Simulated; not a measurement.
# Energy along a hop: V_Br in CsCaBr₃

A Br vacancy in CsCaBr₃ (Pm3̄m), in a supercell of 40 atoms with charge +1. A path for a Br atom between two relaxed sites was found by the nudged elastic band method with five images, the highest of which climbs to the saddle (PBEsol). Points are images; the line only guides the eye.

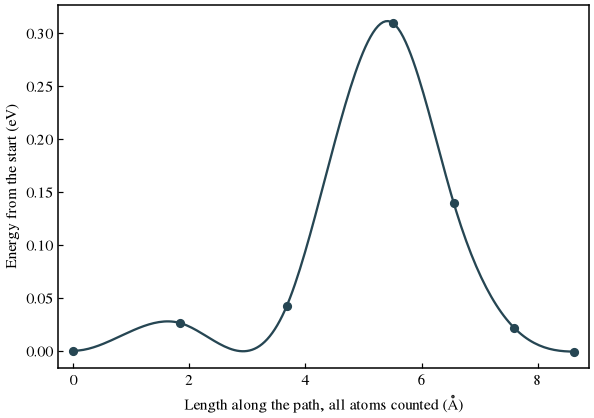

The barrier is 0.31 eV, the same both ways to within 0.01 eV. At the highest image the moving Br atom is 2.71 Å from its nearest neighbour, a Ca atom, against 2.84 Å at the start. With an assumed attempt frequency of 10¹³ per second, that means about 1.3 × 10⁹ hops per second at 400 K. No image-charge correction is applied; it largely cancels along a path at fixed charge. The host's structure is taken as given; whether CsCaBr₃ has it at room conditions isn't tested.

Unless a measurement is named, the values are calculated.

Run time: 11 min on 4 threads of Arm Neoverse V2, shared host (nudged elastic band, PBEsol, Cs8Ca8Br23, 39 atoms, charge +1, k-mesh 1×1×1, cutoff 420 eV).
